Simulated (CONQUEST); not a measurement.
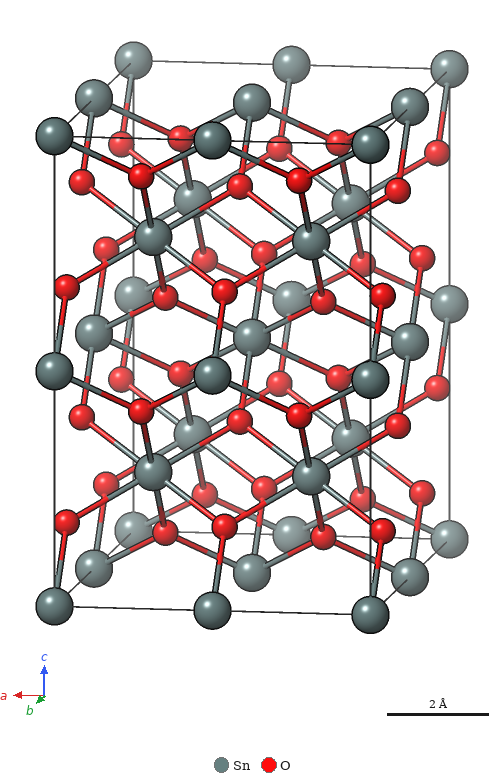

Fig. 1: The structure as given in the input (ball-and-stick view of the cell of the calculation, seen at an oblique angle). Near neighbours in the crystal (not all of them lie inside the picture): Sn has 6 O at 2.05 to 2.06 Å; O has 3 Sn at 2.05 to 2.06 Å.

SnO$_{2}$: converge calculation

System: SnO$_{2}$ (P4₂/mnm, 48 atoms in the cell).
Method: Kohn-Sham DFT of a periodic cell, PBE, PseudoDojo NC PBE, no spin polarisation (CONQUEST 1.3).

The structure derives from an entry of the Crystallography Open Database. It belongs to a series of runs on one base structure; here: supercell = 2.

Input file:
```
IO.Title SnO2
IO.Coordinates coords.dat
IO.FractionalAtomicCoords T
IO.Iprint 2
IO.Iprint_init 1
General.NumberOfSpecies 2
General.PseudopotentialType hamann
AtomMove.TypeOfRun static
AtomMove.FullStress T
Grid.GridCutoff 150
DM.SolutionMethod diagon
Diag.MPMesh T
Diag.GammaCentred T
Diag.MPMeshX 1
Diag.MPMeshY 1
Diag.MPMeshZ 1
Diag.kT 0.00183747
minE.SCTolerance 1e-6
SC.MaxIters 100
IO.AtomChargeOutput T
%block ChemicalSpeciesLabel
1 118.710 Sn
2 16.000 O
%endblock
```

Hardware: 1 thread of AMD EPYC (Zen 3), 24 GiB of memory available, shared host.

Run as:
```bash
OMP_NUM_THREADS=1 Conquest
```

Log:
```
Simulation cell dimensions:    12.0432 a0 x    17.9070 a0 x    17.9070 a0

      Atomic coordinates (a0)
         Atom         X         Y         Z  Species
            1    3.0108    4.4768    4.4768        1
            2    3.0108    4.4768   13.4303        1
            3    3.0108   13.4303    4.4768        1
            4    3.0108   13.4303   13.4303        1
            5    9.0324    4.4768    4.4768        1
            6    9.0324    4.4768   13.4303        1
            7    9.0324   13.4303    4.4768        1
            8    9.0324   13.4303   13.4303        1
            9    0.0000    0.0000    0.0000        1
           10    0.0000    0.0000    8.9535        1
           11    0.0000    8.9535    0.0000        1
           12    0.0000    8.9535    8.9535        1
           13    6.0216    0.0000    0.0000        1
           14    6.0216    0.0000    8.9535        1
           15    6.0216    8.9535    0.0000        1
           16    6.0216    8.9535    8.9535        1
           17    3.0108    1.7271    1.7271        2
           18    3.0108    1.7271   10.6807        2
           19    3.0108   10.6807    1.7271        2
           20    3.0108   10.6807   10.6807        2
           21    9.0324    1.7271    1.7271        2
           22    9.0324    1.7271   10.6807        2
           23    9.0324   10.6807    1.7271        2
           24    9.0324   10.6807   10.6807        2
           25    0.0000    6.2039    2.7496        2
           26    0.0000    6.2039   11.7031        2
           27    0.0000   15.1574    2.7496        2
           28    0.0000   15.1574   11.7031        2
           29    6.0216    6.2039    2.7496        2
           30    6.0216    6.2039   11.7031        2
           31    6.0216   15.1574    2.7496        2
           32    6.0216   15.1574   11.7031        2
           33    3.0108    7.2264    7.2264        2
           34    3.0108    7.2264   16.1799        2
           35    3.0108   16.1799    7.2264        2
           36    3.0108   16.1799   16.1799        2
           37    9.0324    7.2264    7.2264        2
           38    9.0324    7.2264   16.1799        2
           39    9.0324   16.1799    7.2264        2
           40    9.0324   16.1799   16.1799        2
           41    0.0000    2.7496    6.2039        2
           42    0.0000    2.7496   15.1574        2
           43    0.0000   11.7031    6.2039        2
           44    0.0000   11.7031   15.1574        2
           45    6.0216    2.7496    6.2039        2
           46    6.0216    2.7496   15.1574        2
           47    6.0216   11.7031    6.2039        2
           48    6.0216   11.7031   15.1574        2

         Monkhorst-Pack mesh:   1 x   1 x   1 gamma-centred
        This calculation includes non-local pseudopotentials,
         with a maximum core radius of      7.58370955

    Job title: SnO2
    Job to be run: static calculation

    Ground state search:
      Support functions represented with PAO basis
      1:1 PAO to SF mapping
      Non-spin-polarised electrons
      Solving for the K matrix using diagonalisation
      Using Fermi-Dirac smearing

    Integration grid size:     72 x  100 x  100

    Integration grid spacing:  0.167 a0 x 0.179 a0 x 0.179 a0

    Number of species:  2
    --------------------------------------------------------
    |   #  mass (au)  Charge (e)  SF Rad (a0)  NSF  Label  |
    --------------------------------------------------------
    |   1    118.710      14.000        7.879    9  Sn     |
    |   2     16.000       6.000        5.193    4  O      |
    --------------------------------------------------------
          SCF tolerance:                 0.00000100
          SCF iterations:               100

    The functional used will be GGA PBE96

           radial cut-off to be used is taken to be max PAO cut-off radius for this species:    7.583710

           greatest ang. mom. for making density from PAOs:  2

           radial cut-off to be used is taken to be max PAO cut-off radius for this species:    4.914330

           greatest ang. mom. for making density from PAOs:  1
    Minimum blocs/proc is    11250. Maximum blocs/proc is    11250
    set_atom_dens: In set_atomic_density, electrons :     416.000000000000
 matrix_size & matrix_size_padH =          272         272

    Screened ion int: energy:   -1361.086519596404 Ha

    new_SC_potl: Starting.  Tolerance:  0.10000E-05

    PulayMixSC: Starting Pulay mixing, A_up =  0.500 A_dn =  0.500
    PulayMixSC: Spin non-polarised calculation.
          Harris-Foulkes Energy            :     -1790.647815447141966 Ha
          (TS=0 as O(N) or entropic contribution is negligible)
          DFT Total Energy                 :     -1784.851245425099023 Ha
          Total number of electrons        :       415.999999999937700
    PulayMixSC: Pulay iteration     1 residual:              0.29832E-02
          Harris-Foulkes Energy            :     -1787.757808913366716 Ha
          GroundState Energy (E-(1/2)TS)   :     -1787.758251216707777 Ha
          Free Energy (E-TS)               :     -1787.758693520048610 Ha
          DFT Total Energy                 :     -1787.720370376635628 Ha
          Total number of electrons        :       416.000061771879814
    PulayMixSC: Pulay iteration     2 residual:              0.63807E-03
          Harris-Foulkes Energy            :     -1787.731876581046436 Ha
          GroundState Energy (E-(1/2)TS)   :     -1787.732521473609040 Ha
          Free Energy (E-TS)               :     -1787.733166366171872 Ha
          DFT Total Energy                 :     -1787.723821098914186 Ha
          Total number of electrons        :       416.000092649828730
    PulayMixSC: Pulay iteration     3 residual:              0.30643E-03
          Harris-Foulkes Energy            :     -1787.722781173903286 Ha
          GroundState Energy (E-(1/2)TS)   :     -1787.724264825613773 Ha
          Free Energy (E-TS)               :     -1787.725748477324032 Ha
          DFT Total Energy                 :     -1787.722673849900275 Ha
          Total number of electrons        :       416.000127210905646
    PulayMixSC: Pulay iteration     4 residual:              0.18044E-04
          Harris-Foulkes Energy            :     -1787.723204508647541 Ha
          GroundState Energy (E-(1/2)TS)   :     -1787.724472061139522 Ha
          Free Energy (E-TS)               :     -1787.725739613631731 Ha
          DFT Total Energy                 :     -1787.723110895156424 Ha
          Total number of electrons        :       416.000128013537562
    PulayMixSC: Pulay iteration     5 residual:              0.16081E-04
          Harris-Foulkes Energy            :     -1787.722968193545057 Ha
          GroundState Energy (E-(1/2)TS)   :     -1787.724330595717447 Ha
          Free Energy (E-TS)               :     -1787.725692997890064 Ha
          DFT Total Energy                 :     -1787.722967596840817 Ha
          Total number of electrons        :       416.000128729361563
    PulayMixSC: Pulay iteration     6 residual:              0.13132E-05
          Harris-Foulkes Energy            :     -1787.722952684696793 Ha
          GroundState Energy (E-(1/2)TS)   :     -1787.724322667171009 Ha
          Free Energy (E-TS)               :     -1787.725692649645225 Ha
          DFT Total Energy                 :     -1787.722952682292998 Ha
          Total number of electrons        :       416.000127834258876
    PulayMixSC: Pulay iteration     7 residual:              0.10360E-06
    PulayMixSC: Reached SCF tolerance of  0.10360E-06 after      7 iterations
      | Number of electrons      =       416.000128
      |* band energy as 2Tr[K.H] =      -279.455678009973383 Ha
      |  screened ion-ion energy =     -1361.086519596403605 Ha
      |  Ha correction           =       -12.769537167301124 Ha
      |  XC correction           =      -134.411314184024832 Ha
      | GS Energy as E-(1/2)TS   =     -1787.724322667171009 Ha
      | Free Energy as E-TS      =     -1787.725692649645225 Ha
      |* Harris-Foulkes energy   =     -1787.722952684696793 Ha
      |* DFT total energy        =     -1787.722952682292998 Ha
      |  estimated accuracy      =        -0.000000002403794 Ha

    force: Forces on atoms (Ha/a0)
    force:  Atom   X              Y              Z
    force:     1  -0.0000000000  -0.0000000000   0.0000000000
    force:     2   0.0000000000  -0.0000000000   0.0000000000
    force:     3   0.0000000000  -0.0000000000   0.0000000000
    force:     4   0.0000000000   0.0000000000   0.0000000000
    force:     5   0.0000000000  -0.0000000000   0.0000000000
    force:     6   0.0000000000  -0.0000000000   0.0000000000
    force:     7   0.0000000000  -0.0000000000   0.0000000000
    force:     8   0.0000000000   0.0000000000   0.0000000000
    force:     9   0.0000000000   0.0000000000  -0.0000000000
    force:    10   0.0000000000  -0.0000000000   0.0000000000
    force:    11   0.0000000000   0.0000000000   0.0000000000
    force:    12   0.0000000000  -0.0000000000   0.0000000000
    force:    13   0.0000000000   0.0000000000  -0.0000000000
    force:    14   0.0000000000  -0.0000000000   0.0000000000
    force:    15   0.0000000000   0.0000000000   0.0000000000
    force:    16   0.0000000000  -0.0000000000   0.0000000000
    force:    17   0.0000000000   0.0085077701   0.0085077701
    force:    18  -0.0000000000   0.0085077701   0.0085077701
    force:    19  -0.0000000000   0.0085077701   0.0085077701
    force:    20  -0.0000000000   0.0085077701   0.0085077701
    force:    21   0.0000000000   0.0085077701   0.0085077701
    force:    22   0.0000000000   0.0085077701   0.0085077701
    force:    23   0.0000000000   0.0085077701   0.0085077701
    force:    24   0.0000000000   0.0085077701   0.0085077701
    force:    25  -0.0000000000   0.0085077701  -0.0085077701
    force:    26  -0.0000000000   0.0085077701  -0.0085077701
    force:    27  -0.0000000000   0.0085077701  -0.0085077701
    force:    28   0.0000000000   0.0085077701  -0.0085077701
    force:    29   0.0000000000   0.0085077701  -0.0085077701
    force:    30   0.0000000000   0.0085077701  -0.0085077701
    force:    31   0.0000000000   0.0085077701  -0.0085077701
    force:    32   0.0000000000   0.0085077701  -0.0085077701
    force:    33  -0.0000000000  -0.0085077701  -0.0085077701
    force:    34  -0.0000000000  -0.0085077701  -0.0085077701
    force:    35  -0.0000000000  -0.0085077701  -0.0085077701
    force:    36  -0.0000000000  -0.0085077701  -0.0085077701
    force:    37   0.0000000000  -0.0085077701  -0.0085077701
    force:    38   0.0000000000  -0.0085077701  -0.0085077701
    force:    39   0.0000000000  -0.0085077701  -0.0085077701
    force:    40   0.0000000000  -0.0085077701  -0.0085077701
    force:    41  -0.0000000000  -0.0085077701   0.0085077701
    force:    42  -0.0000000000  -0.0085077701   0.0085077701
    force:    43  -0.0000000000  -0.0085077701   0.0085077701
    force:    44   0.0000000000  -0.0085077701   0.0085077701
    force:    45   0.0000000000  -0.0085077701   0.0085077701
    force:    46   0.0000000000  -0.0085077701   0.0085077701
    force:    47   0.0000000000  -0.0085077701   0.0085077701
    force:    48   0.0000000000  -0.0085077701   0.0085077701

    force: Maximum force :        0.00850777(Ha/a0) on atom        43 in z direction
    force: Force Residual:        0.00982393 Ha/a0
    force: Total stress:        -46.00259452     0.00000000     0.00000000 GPa
                             0.00000000   -21.59414326     0.00000000
                             0.00000000     0.00000000   -21.59414326
    force: Average pressure:     29.73029368 GPa

    force: Finished force
    get_E_and_F: Change in energy during last step of electronic optimisation:  0.15509E-04

    BIBLIOGRAPHY: Please consider citing the following references in the conquest.bib file

    CONQUEST:         Bowler2002pt, Miyazaki2004, Nakata2020
    Basis:            Bowler2019
    DM:               Bowler:2006xr
    Pseudopotentials: Hamann2013, Bowler2019
    XC functional:    Perdew1996
```

File coords.dat:
```
   12.0432245922     0.0000000000     0.0000000000
    0.0000000000    17.9070447570     0.0000000000
    0.0000000000     0.0000000000    17.9070447570
48
  0.2500000000   0.2500000000   0.2500000000 1 T T T
  0.2500000000   0.2500000000   0.7500000000 1 T T T
  0.2500000000   0.7500000000   0.2500000000 1 T T T
  0.2500000000   0.7500000000   0.7500000000 1 T T T
  0.7500000000   0.2500000000   0.2500000000 1 T T T
  0.7500000000   0.2500000000   0.7500000000 1 T T T
  0.7500000000   0.7500000000   0.2500000000 1 T T T
  0.7500000000   0.7500000000   0.7500000000 1 T T T
  0.0000000000   0.0000000000   0.0000000000 1 T T T
  0.0000000000   0.0000000000   0.5000000000 1 T T T
  0.0000000000   0.5000000000   0.0000000000 1 T T T
  0.0000000000   0.5000000000   0.5000000000 1 T T T
  0.5000000000   0.0000000000   0.0000000000 1 T T T
  0.5000000000   0.0000000000   0.5000000000 1 T T T
  0.5000000000   0.5000000000   0.0000000000 1 T T T
  0.5000000000   0.5000000000   0.5000000000 1 T T T
  0.2500000000   0.0964500000   0.0964500000 2 T T T
  0.2500000000   0.0964500000   0.5964500000 2 T T T
  0.2500000000   0.5964500000   0.0964500000 2 T T T
  0.2500000000   0.5964500000   0.5964500000 2 T T T
  0.7500000000   0.0964500000   0.0964500000 2 T T T
  0.7500000000   0.0964500000   0.5964500000 2 T T T
  0.7500000000   0.5964500000   0.0964500000 2 T T T
  0.7500000000   0.5964500000   0.5964500000 2 T T T
  0.0000000000   0.3464500000   0.1535500000 2 T T T
  0.0000000000   0.3464500000   0.6535500000 2 T T T
  0.0000000000   0.8464500000   0.1535500000 2 T T T
  0.0000000000   0.8464500000   0.6535500000 2 T T T
  0.5000000000   0.3464500000   0.1535500000 2 T T T
  0.5000000000   0.3464500000   0.6535500000 2 T T T
  0.5000000000   0.8464500000   0.1535500000 2 T T T
  0.5000000000   0.8464500000   0.6535500000 2 T T T
  0.2500000000   0.4035500000   0.4035500000 2 T T T
  0.2500000000   0.4035500000   0.9035500000 2 T T T
  0.2500000000   0.9035500000   0.4035500000 2 T T T
  0.2500000000   0.9035500000   0.9035500000 2 T T T
  0.7500000000   0.4035500000   0.4035500000 2 T T T
  0.7500000000   0.4035500000   0.9035500000 2 T T T
  0.7500000000   0.9035500000   0.4035500000 2 T T T
  0.7500000000   0.9035500000   0.9035500000 2 T T T
  0.0000000000   0.1535500000   0.3464500000 2 T T T
  0.0000000000   0.1535500000   0.8464500000 2 T T T
  0.0000000000   0.6535500000   0.3464500000 2 T T T
  0.0000000000   0.6535500000   0.8464500000 2 T T T
  0.5000000000   0.1535500000   0.3464500000 2 T T T
  0.5000000000   0.1535500000   0.8464500000 2 T T T
  0.5000000000   0.6535500000   0.3464500000 2 T T T
  0.5000000000   0.6535500000   0.8464500000 2 T T T
```

Summary:

| quantity | value |
| --- | --- |
| outcome | converged |
| space group (tolerance 0.01 Å) | P4₂/mnm (136) |
| electrons treated | 416 |
| free energy | −48646.4943 eV |
| Fermi energy of the self-consistent step | −5.291 eV |
| gap on the k-point mesh | 0.20 eV |
| pressure | 29.73 GPa |
| largest force (length of the vector) | 0.619 eV/Å |
| wall time | 1.7 min |
| peak memory | 2.7 GiB |

Remarks:

Settings chosen away from the usual ones: supercell = 2. The settings depart from the standard set-up of this series, which can bear on the numbers. Points of doubt noted for this run: small atomic basis.
